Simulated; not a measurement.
**Run report: SrTiO$_{3}$, geometry relaxation (part 1 of 2)**

- system: SrTiO$_{3}$ (5 atoms in the cell)
- method: DFT PBE, scalar-relativistic, plane waves, PAW, no spin polarisation

The structure was made by a generator, so it may or may not be a known phase. Figures and captions count atoms from 1; the log counts them from 0 in places.

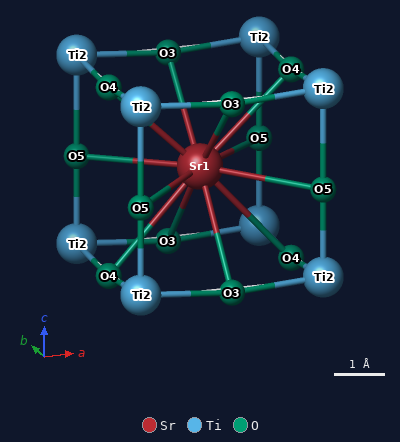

**Figure 1.** The structure as given in the input (ball-and-stick view of the cell of the calculation, seen slightly off an axis; atoms are numbered from 1 in the order of the input). An atom can appear more than once, as a periodic image.

**Input**
```yaml
crystal:
  lattice:
    - [3.9258415304, 0.0, 0.0]
    - [0.0, 3.9258415304, 0.0]
    - [0.0, 0.0, 3.988437501]
  atoms:
    - { symbol: Sr, position: [0.5, 0.5, 0.5081637248] }
    - { symbol: Ti, position: [0.0, 0.0, 0.0102563992] }
    - { symbol: O, position: [0.5, 0.0, 0.9753342346] }
    - { symbol: O, position: [0.0, 0.5, 0.9753342346] }
    - { symbol: O, position: [0.0, 0.0, 0.4749123568] }
basis:
  ecutwfc: 420
kpoints:
  mp_grid: { grid: [8, 8, 8] }
hamiltonian:
  xc: pbe
scf:
  occupations: { method: fixed }
output:
  forces: true
  stress: true
  eigenvalues: true
  write_density: true
  write_potential: true
  elf: true
  volumetric_format: npy
relax:
  adjacent_minimum: "off"
  f_tol: 0.001
  max_steps: 60
  cell: { stress_tol: 0.01 }
```

Machine: 1 thread of Arm Neoverse V1, 24 GiB of memory available, shared host.

Launch command:
```bash
dft run input.yaml --threads 1 --pin off --max-ram 2560MiB --backend cpu --events-out ev --progress --plain --runs-dir out
```

**The program's output**
```
Engine: dft, aarch64-unknown-linux-gnu
Pseudopotentials: kind: paw
Pseudopotential: Sr, paw, valence charge 10, recommended cutoff 420 eV (normal), Sr.paw
Pseudopotential: Ti, paw, valence charge 12, recommended cutoff 420 eV (normal), Ti.paw
Pseudopotential: O, paw, valence charge 6, recommended cutoff 420 eV (normal), O.paw
Functional definition: PBE
  parameter kappa = 0.804
  parameter beta = 0.06672455060314922
  exchange = pbe_x(kappa = kappa, mu = beta*pi^2/3)
  correlation = pbe_c(beta = beta)
Crystal: 5 atoms, lattice volume = 61.471 Å³
Basis set: ecut = 420 eV, 1221 PW (Γ), exchange–correlation on 54×54×54 points (8 copies of the dense FFT grid, shifted against one another)
Bands: 25, of which v1, the nominal top of the filled ones, is band 20 counted from 1 (19 counted from 0)
Symmetry: 8 space group operations
Space group: P4mm (ITA 99), of the structure as read, at distance tolerance 3.9e-5 Å
k-points: 75 of 512 (time reversal used)
Non-local potential: Sr, projectors of the file, l = 0: 3, l = 1: 2, l = 2: 2
Non-local potential: Ti, projectors of the file, l = 0: 3, l = 1: 2, l = 2: 3, l = 3: 1
Non-local potential: O, projectors of the file, l = 0: 2, l = 1: 2, l = 2: 1
PAW form: soft (Blöchl's): semilocal exchange-correlation on the pseudo side does not see the compensation charge
PAW one-centre angular grid: Sr, 110 points (default); XC on 64 Gauss nodes
PAW one-centre angular grid: Ti, 590 points (default); XC on 64 Gauss nodes
PAW one-centre angular grid: O, 110 points (default); XC on 64 Gauss nodes
Initial density: superposition of atomic densities (neutral atoms: chi_scale 0, normalization atom), corrected by the library's trained network
Initial wavefunctions: pseudopotential atomic-orbital guess
Functional: x = pbe(κ = 0.804, μ = 0.2195149727645171), c = pbe(β = 0.06672455060314922)
SCF iter   1: F=—  HF=-7754.492423 eV  |F-HF|=—  |Δ(HF+E_count)|=         —  Δρ=1.94e-3  dr2=1.62e-3  ethr=1.77e-3  ⟨swp⟩=4.7  Hψ=7978  notcnv=0  defer=164
preconditioner: auto → Resta (q_TF=auto, 2.540 Å⁻¹)  ε∞=5.6  [insulator: Δε(μ)=1.862 eV  Ē_g=12.143 eV  n_scr=18 (ndim 8)  ℏωp=25.9 eV  f_vac=0.001  ε∞_Penn≈5.6]
SCF iter   2: F=—  HF=-7754.494695 eV  |F-HF|=—  |Δ(HF+E_count)|=   2.27e-3  Δρ=1.13e-3  dr2=4.90e-4  ethr=4.05e-6  ⟨swp⟩=3.7  Hψ=4774  notcnv=0  defer=217
SCF iter   3: F=—  HF=-7754.494704 eV  |F-HF|=—  |Δ(HF+E_count)|=   9.14e-6  Δρ=5.42e-4  dr2=3.74e-5  ethr=1.22e-6  ⟨swp⟩=2.0  Hψ=2629  notcnv=0  defer=219
SCF iter   4: F=—  HF=-7754.495360 eV  |F-HF|=—  |Δ(HF+E_count)|=   6.56e-4  Δρ=1.21e-4  dr2=2.68e-6  ethr=9.35e-8  ⟨swp⟩=2.0  Hψ=2865  notcnv=0  defer=160
SCF iter   5: F=—  HF=-7754.495366 eV  |F-HF|=—  |Δ(HF+E_count)|=   5.80e-6  Δρ=2.26e-5  dr2=1.56e-7  ethr=6.69e-9  ⟨swp⟩=2.4  Hψ=2941  notcnv=0  defer=170
SCF iter   6: F=-7754.495366 eV  HF=-7754.495366 eV  |F-HF|=4.64e-9  |Δ(HF+E_count)|=   2.42e-7  Δρ=5.15e-6  dr2=1.11e-8  ethr=2.50e-10  ⟨swp⟩=16.8  Hψ=16233  notcnv=0
SCF 1 converged in 6 iterations: F = -7754.495366 eV  dr2 = 1.11e-8
  greatest PAW one-centre occupation: 0.999 electrons in one spin orbital (limit 2), on the Ti atom at site 1 (counted from 0), in its partial waves of l = 0
relax step   1: F+E_penalty+E_count = -7754.49536613 eV  Δ(F+E_penalty+E_count) = +0.000e0 eV  max|allowed force component| = 1.351e-4 eV/Å  Δτ_max = 0.0000 Å  P = -0.014 GPa  Ω = 61.471 Å³  (6 SCF iters, dr2 threshold 1.00e-7 eV, accepted)
Crystal: 5 atoms, lattice volume = 61.465 Å³
Initial density: handed on by an earlier stage of this run
Initial wavefunctions: those handed on with the density
iter 1 solved again at ethr=4.76e-10 eV; its pass at ethr=3.10e-3 eV (dr2=1.90e-7 eV) is discarded
SCF iter   1: F=—  HF=-7754.494825 eV  |F-HF|=—  |Δ(HF+E_count)|=         —  Δρ=2.52e-5  dr2=1.71e-7  ethr=4.76e-10  ⟨swp⟩=3.0  Hψ=8608  notcnv=0  defer=42
preconditioner: auto → Resta (q_TF=auto, 2.540 Å⁻¹)  ε∞=5.5  [insulator: Δε(μ)=1.885 eV  Ē_g=12.162 eV  n_scr=18 (ndim 8)  ℏωp=25.9 eV  f_vac=0.000  ε∞_Penn≈5.5]
SCF iter   2: F=—  HF=-7754.495387 eV  |F-HF|=—  |Δ(HF+E_count)|=   5.61e-4  Δρ=1.97e-5  dr2=1.86e-7  ethr=4.27e-10  ⟨swp⟩=2.9  Hψ=3604  notcnv=0  defer=42
SCF iter   3: F=—  HF=-7754.495387 eV  |F-HF|=—  |Δ(HF+E_count)|=   1.84e-8  Δρ=1.03e-5  dr2=2.49e-8  ethr=4.27e-10  ⟨swp⟩=2.2  Hψ=2367  notcnv=0  defer=42
SCF iter   4: F=—  HF=-7754.495387 eV  |F-HF|=—  |Δ(HF+E_count)|=   6.33e-9  Δρ=5.11e-6  dr2=1.06e-8  ethr=6.23e-11  ⟨swp⟩=2.3  Hψ=3098  notcnv=0  defer=42
SCF iter   5: F=-7754.495387 eV  HF=-7754.495387 eV  |F-HF|=1.03e-9  |Δ(HF+E_count)|=   1.65e-9  Δρ=1.84e-6  dr2=1.52e-9  ethr=1.19e-11  ⟨swp⟩=10.3  Hψ=13613  notcnv=0
SCF 2 converged in 5 iterations: F = -7754.495387 eV  dr2 = 1.52e-9
relax step   2: F+E_penalty+E_count = -7754.49538692 eV  Δ(F+E_penalty+E_count) = -2.079e-5 eV  max|allowed force component| = 1.406e-3 eV/Å  Δτ_max = 0.0001 Å  P = +0.000 GPa  Ω = 61.465 Å³  energy of the carried Pulay correction = +1.958e-5 eV  (5 SCF iters, dr2 threshold 4.75e-9 eV, accepted)
Crystal: 5 atoms, lattice volume = 61.464 Å³
iter 1 solved again at ethr=6.66e-10 eV; its pass at ethr=3.10e-3 eV (dr2=2.66e-7 eV) is discarded
SCF iter   1: F=—  HF=-7754.494831 eV  |F-HF|=—  |Δ(HF+E_count)|=         —  Δρ=3.03e-5  dr2=2.66e-7  ethr=6.66e-10  ⟨swp⟩=3.1  Hψ=9145  notcnv=0  defer=50
preconditioner: auto → Resta (q_TF=auto, 2.540 Å⁻¹)  ε∞=5.6  [insulator: Δε(μ)=1.885 eV  Ē_g=12.162 eV  n_scr=18 (ndim 8)  ℏωp=25.9 eV  f_vac=0.000  ε∞_Penn≈5.6]
SCF iter   2: F=—  HF=-7754.495393 eV  |F-HF|=—  |Δ(HF+E_count)|=   5.62e-4  Δρ=2.22e-5  dr2=2.79e-7  ethr=6.66e-10  ⟨swp⟩=2.9  Hψ=3519  notcnv=0  defer=50
SCF iter   3: F=—  HF=-7754.495393 eV  |F-HF|=—  |Δ(HF+E_count)|=   3.81e-8  Δρ=1.05e-5  dr2=3.90e-8  ethr=6.66e-10  ⟨swp⟩=2.2  Hψ=2190  notcnv=0  defer=50
SCF iter   4: F=—  HF=-7754.495393 eV  |F-HF|=—  |Δ(HF+E_count)|=  2.19e-10  Δρ=3.98e-6  dr2=8.30e-9  ethr=9.74e-11  ⟨swp⟩=2.3  Hψ=2861  notcnv=0  defer=50
SCF iter   5: F=—  HF=-7754.495393 eV  |F-HF|=—  |Δ(HF+E_count)|=  1.26e-10  Δρ=2.46e-6  dr2=3.01e-9  ethr=2.07e-11  ⟨swp⟩=2.0  Hψ=2857  notcnv=0  defer=50
SCF iter   6: F=-7754.495393 eV  HF=-7754.495393 eV  |F-HF|=1.86e-10  |Δ(HF+E_count)|=  2.62e-10  Δρ=1.17e-6  dr2=5.36e-10  ethr=1.78e-12  ⟨swp⟩=8.6  Hψ=13065  notcnv=0
SCF 3 converged in 6 iterations: F = -7754.495393 eV  dr2 = 5.36e-10
relax step   3: F+E_penalty+E_count = -7754.49539286 eV  Δ(F+E_penalty+E_count) = -5.932e-6 eV  max|allowed force component| = 2.344e-3 eV/Å  Δτ_max = 0.0001 Å  P = +0.002 GPa  Ω = 61.464 Å³  energy of the carried Pulay correction = +2.478e-5 eV  (6 SCF iters, dr2 threshold 7.13e-10 eV, accepted)
Crystal: 5 atoms, lattice volume = 61.463 Å³
iter 1 solved again at ethr=5.29e-10 eV; its pass at ethr=3.10e-3 eV (dr2=2.11e-7 eV) is discarded
SCF iter   1: F=—  HF=-7754.494835 eV  |F-HF|=—  |Δ(HF+E_count)|=         —  Δρ=2.59e-5  dr2=2.10e-7  ethr=5.29e-10  ⟨swp⟩=2.0  Hψ=8174  notcnv=0  defer=6
preconditioner: auto → Resta (q_TF=auto, 2.540 Å⁻¹)  ε∞=5.6  [insulator: Δε(μ)=1.884 eV  Ē_g=12.162 eV  n_scr=18 (ndim 8)  ℏωp=25.9 eV  f_vac=0.000  ε∞_Penn≈5.6]
SCF iter   2: F=—  HF=-7754.495397 eV  |F-HF|=—  |Δ(HF+E_count)|=   5.62e-4  Δρ=2.15e-5  dr2=2.63e-7  ethr=5.24e-10  ⟨swp⟩=2.9  Hψ=3556  notcnv=0  defer=6
SCF iter   3: F=—  HF=-7754.495397 eV  |F-HF|=—  |Δ(HF+E_count)|=   3.62e-8  Δρ=1.01e-5  dr2=3.73e-8  ethr=5.24e-10  ⟨swp⟩=2.1  Hψ=2157  notcnv=0  defer=6
SCF iter   4: F=—  HF=-7754.495397 eV  |F-HF|=—  |Δ(HF+E_count)|=  3.75e-10  Δρ=4.01e-6  dr2=8.70e-9  ethr=9.32e-11  ⟨swp⟩=2.0  Hψ=2798  notcnv=0  defer=6
SCF iter   5: F=—  HF=-7754.495397 eV  |F-HF|=—  |Δ(HF+E_count)|=  6.36e-10  Δρ=2.27e-6  dr2=2.43e-9  ethr=2.17e-11  ⟨swp⟩=2.0  Hψ=2846  notcnv=0  defer=6
SCF iter   6: F=—  HF=-7754.495397 eV  |F-HF|=—  |Δ(HF+E_count)|=  2.17e-10  Δρ=1.05e-6  dr2=4.42e-10  ethr=6.08e-12  ⟨swp⟩=2.0  Hψ=2320  notcnv=0  defer=6
SCF iter   7: F=-7754.495397 eV  HF=-7754.495397 eV  |F-HF|=2.36e-11  |Δ(HF+E_count)|=  1.18e-11  Δρ=5.46e-7  dr2=9.04e-11  ethr=1.00e-12  ⟨swp⟩=9.0  Hψ=11658  notcnv=0
SCF 4 converged in 7 iterations: F = -7754.495397 eV  dr2 = 9.04e-11
relax step   4: F+E_penalty+E_count = -7754.49539665 eV  Δ(F+E_penalty+E_count) = -3.795e-6 eV  max|allowed force component| = 2.463e-3 eV/Å  Δτ_max = 0.0001 Å  P = +0.002 GPa  Ω = 61.463 Å³  energy of the carried Pulay correction = +2.831e-5 eV  (7 SCF iters, dr2 threshold 3.44e-10 eV, accepted)
Crystal: 5 atoms, lattice volume = 61.453 Å³
iter 1 solved again at ethr=9.61e-8 eV; its pass at ethr=3.10e-3 eV (dr2=3.84e-5 eV) is discarded
SCF iter   1: F=—  HF=-7754.494870 eV  |F-HF|=—  |Δ(HF+E_count)|=         —  Δρ=2.78e-4  dr2=3.98e-5  ethr=9.61e-8  ⟨swp⟩=2.7  Hψ=8274  notcnv=0  defer=91
preconditioner: auto → Resta (q_TF=auto, 2.540 Å⁻¹)  ε∞=5.6  [insulator: Δε(μ)=1.884 eV  Ē_g=12.161 eV  n_scr=18 (ndim 8)  ℏωp=25.9 eV  f_vac=0.000  ε∞_Penn≈5.6]
SCF iter   2: F=—  HF=-7754.495428 eV  |F-HF|=—  |Δ(HF+E_count)|=   5.57e-4  Δρ=1.54e-4  dr2=1.04e-5  ethr=9.61e-8  ⟨swp⟩=2.0  Hψ=3183  notcnv=0  defer=150
SCF iter   3: F=—  HF=-7754.495424 eV  |F-HF|=—  |Δ(HF+E_count)|=   3.45e-6  Δρ=8.19e-5  dr2=3.79e-6  ethr=2.59e-8  ⟨swp⟩=2.1  Hψ=2608  notcnv=0  defer=76
SCF iter   4: F=—  HF=-7754.495424 eV  |F-HF|=—  |Δ(HF+E_count)|=   4.83e-7  Δρ=2.41e-5  dr2=3.59e-7  ethr=9.48e-9  ⟨swp⟩=2.3  Hψ=2783  notcnv=0  defer=75
SCF iter   5: F=—  HF=-7754.495424 eV  |F-HF|=—  |Δ(HF+E_count)|=   1.41e-8  Δρ=1.37e-5  dr2=8.84e-8  ethr=8.97e-10  ⟨swp⟩=2.0  Hψ=2828  notcnv=0  defer=75
SCF iter   6: F=—  HF=-7754.495424 eV  |F-HF|=—  |Δ(HF+E_count)|=   5.87e-9  Δρ=3.27e-6  dr2=5.37e-9  ethr=2.21e-10  ⟨swp⟩=2.0  Hψ=2524  notcnv=0  defer=75
SCF iter   7: F=-7754.495424 eV  HF=-7754.495424 eV  |F-HF|=2.36e-10  |Δ(HF+E_count)|=   3.03e-9  Δρ=8.31e-7  dr2=3.33e-10  ethr=1.00e-12  ⟨swp⟩=10.7  Hψ=14588  notcnv=0
SCF 5 converged in 7 iterations: F = -7754.495424 eV  dr2 = 3.33e-10
relax step   5: F+E_penalty+E_count = -7754.49542370 eV  Δ(F+E_penalty+E_count) = -2.705e-5 eV  max|allowed force component| = 9.469e-3 eV/Å  Δτ_max = 0.0019 Å  P = -0.025 GPa  Ω = 61.453 Å³  energy of the carried Pulay correction = +6.300e-5 eV  (7 SCF iters, dr2 threshold 3.79e-10 eV, rejected (line search))
Crystal: 5 atoms, lattice volume = 61.458 Å³
iter 1 solved again at ethr=6.37e-8 eV; its pass at ethr=3.10e-3 eV (dr2=2.55e-5 eV) is discarded
SCF iter   1: F=—  HF=-7754.494858 eV  |F-HF|=—  |Δ(HF+E_count)|=         —  Δρ=2.23e-4  dr2=2.60e-5  ethr=6.37e-8  ⟨swp⟩=3.4  Hψ=8752  notcnv=0  defer=85
preconditioner: auto → Resta (q_TF=auto, 2.540 Å⁻¹)  ε∞=5.6  [insulator: Δε(μ)=1.883 eV  Ē_g=12.159 eV  n_scr=18 (ndim 8)  ℏωp=25.9 eV  f_vac=0.000  ε∞_Penn≈5.6]
SCF iter   2: F=—  HF=-7754.495416 eV  |F-HF|=—  |Δ(HF+E_count)|=   5.59e-4  Δρ=1.28e-4  dr2=7.62e-6  ethr=6.37e-8  ⟨swp⟩=2.0  Hψ=3118  notcnv=0  defer=78
SCF iter   3: F=—  HF=-7754.495413 eV  |F-HF|=—  |Δ(HF+E_count)|=   3.04e-6  Δρ=7.11e-5  dr2=2.75e-6  ethr=1.90e-8  ⟨swp⟩=2.0  Hψ=2602  notcnv=0  defer=76
SCF iter   4: F=—  HF=-7754.495412 eV  |F-HF|=—  |Δ(HF+E_count)|=   1.07e-6  Δρ=1.55e-5  dr2=1.35e-7  ethr=6.87e-9  ⟨swp⟩=2.6  Hψ=2941  notcnv=0  defer=75
SCF iter   5: F=—  HF=-7754.495412 eV  |F-HF|=—  |Δ(HF+E_count)|=   7.51e-9  Δρ=8.44e-6  dr2=3.10e-8  ethr=3.37e-10  ⟨swp⟩=2.0  Hψ=2520  notcnv=0  defer=75
SCF iter   6: F=—  HF=-7754.495412 eV  |F-HF|=—  |Δ(HF+E_count)|=   3.29e-9  Δρ=2.99e-6  dr2=4.26e-9  ethr=7.75e-11  ⟨swp⟩=2.0  Hψ=2695  notcnv=0  defer=75
SCF iter   7: F=—  HF=-7754.495412 eV  |F-HF|=—  |Δ(HF+E_count)|=   1.13e-9  Δρ=7.16e-7  dr2=1.95e-10  ethr=1.06e-11  ⟨swp⟩=2.0  Hψ=2450  notcnv=0  defer=75
SCF iter   8: F=—  HF=-7754.495412 eV  |F-HF|=—  |Δ(HF+E_count)|=  2.16e-10  Δρ=9.05e-8  dr2=3.77e-12  ethr=1.00e-12  ⟨swp⟩=2.1  Hψ=2549  notcnv=0  defer=75
SCF iter   9: F=-7754.495412 eV  HF=-7754.495412 eV  |F-HF|=9.09e-13  |Δ(HF+E_count)|=  3.64e-12  Δρ=2.37e-8  dr2=2.46e-13  ethr=1.00e-12  ⟨swp⟩=10.5  Hψ=10876  notcnv=0
SCF 6 converged in 9 iterations: F = -7754.495412 eV  dr2 = 2.46e-13
relax step   6: F+E_penalty+E_count = -7754.49541217 eV  Δ(F+E_penalty+E_count) = -1.552e-5 eV  max|allowed force component| = 5.637e-5 eV/Å  Δτ_max = 0.0006 Å  P = -0.000 GPa  Ω = 61.458 Å³  energy of the carried Pulay correction = +4.287e-5 eV  (9 SCF iters, accepted)
Initial wavefunctions: pseudopotential atomic-orbital guess (no wavefunctions were taken with the density)
iter 1 solved again at ethr=2.84e-7 eV; its pass at ethr=3.10e-3 eV (dr2=1.14e-4 eV) is discarded
SCF iter   1: F=—  HF=-7754.494787 eV  |F-HF|=—  |Δ(HF+E_count)|=         —  Δρ=2.71e-5  dr2=2.42e-7  ethr=2.84e-7  ⟨swp⟩=4.0  Hψ=13307  notcnv=0  defer=219
preconditioner: auto → Resta (q_TF=auto, 2.540 Å⁻¹)  ε∞=5.5  [insulator: Δε(μ)=1.884 eV  Ē_g=12.164 eV  n_scr=18 (ndim 8)  ℏωp=25.9 eV  f_vac=0.000  ε∞_Penn≈5.5]
SCF iter   2: F=—  HF=-7754.495350 eV  |F-HF|=—  |Δ(HF+E_count)|=   5.63e-4  Δρ=2.47e-5  dr2=3.60e-7  ethr=6.05e-10  ⟨swp⟩=3.0  Hψ=3807  notcnv=0  defer=201
SCF iter   3: F=—  HF=-7754.495350 eV  |F-HF|=—  |Δ(HF+E_count)|=   5.23e-8  Δρ=1.03e-5  dr2=4.16e-8  ethr=6.05e-10  ⟨swp⟩=2.2  Hψ=2244  notcnv=0  defer=202
SCF iter   4: F=—  HF=-7754.495350 eV  |F-HF|=—  |Δ(HF+E_count)|=  5.20e-10  Δρ=6.89e-6  dr2=1.58e-8  ethr=1.04e-10  ⟨swp⟩=1.2  Hψ=1812  notcnv=0  defer=202
SCF iter   5: F=—  HF=-7754.495350 eV  |F-HF|=—  |Δ(HF+E_count)|=   1.62e-9  Δρ=2.03e-6  dr2=1.44e-9  ethr=3.95e-11  ⟨swp⟩=1.7  Hψ=1893  notcnv=0  defer=202
SCF iter   6: F=—  HF=-7754.495350 eV  |F-HF|=—  |Δ(HF+E_count)|=  8.37e-11  Δρ=9.98e-7  dr2=3.41e-10  ethr=3.60e-12  ⟨swp⟩=1.8  Hψ=2025  notcnv=0  defer=202
SCF iter   7: F=—  HF=-7754.495350 eV  |F-HF|=—  |Δ(HF+E_count)|=  2.55e-11  Δρ=5.34e-7  dr2=9.19e-11  ethr=1.00e-12  ⟨swp⟩=1.3  Hψ=1821  notcnv=0  defer=202
SCF iter   8: F=—  HF=-7754.495350 eV  |F-HF|=—  |Δ(HF+E_count)|=  6.37e-12  Δρ=2.60e-7  dr2=2.24e-11  ethr=1.00e-12  ⟨swp⟩=1.0  Hψ=1800  notcnv=0  defer=202
SCF iter   9: F=-7754.495350 eV  HF=-7754.495350 eV  |F-HF|=0.00e0  |Δ(HF+E_count)|=  2.73e-12  Δρ=3.43e-8  dr2=3.89e-13  ethr=1.00e-12  ⟨swp⟩=12.3  Hψ=12049  notcnv=0
SCF 7 converged in 9 iterations: F = -7754.495350 eV  dr2 = 3.89e-13
relax step   7: F+E_penalty+E_count = -7754.49534953 eV  Δ(F+E_penalty+E_count) = +6.264e-5 eV  max|allowed force component| = 6.654e-5 eV/Å  Δτ_max = 0.0000 Å  P = -0.001 GPa  Ω = 61.458 Å³  stress off target by 4.10e-3 GPa  SCF on the basis re-selected at this cell (its energy is not comparable with the rows above)  (9 SCF iters)
```

Run time: the PBE cell relaxation behind this (5 atoms in its input) took 1.9 min (wall time) on one thread of Arm Neoverse V1. The machine was shared, so the time is rough. The program was a development build.
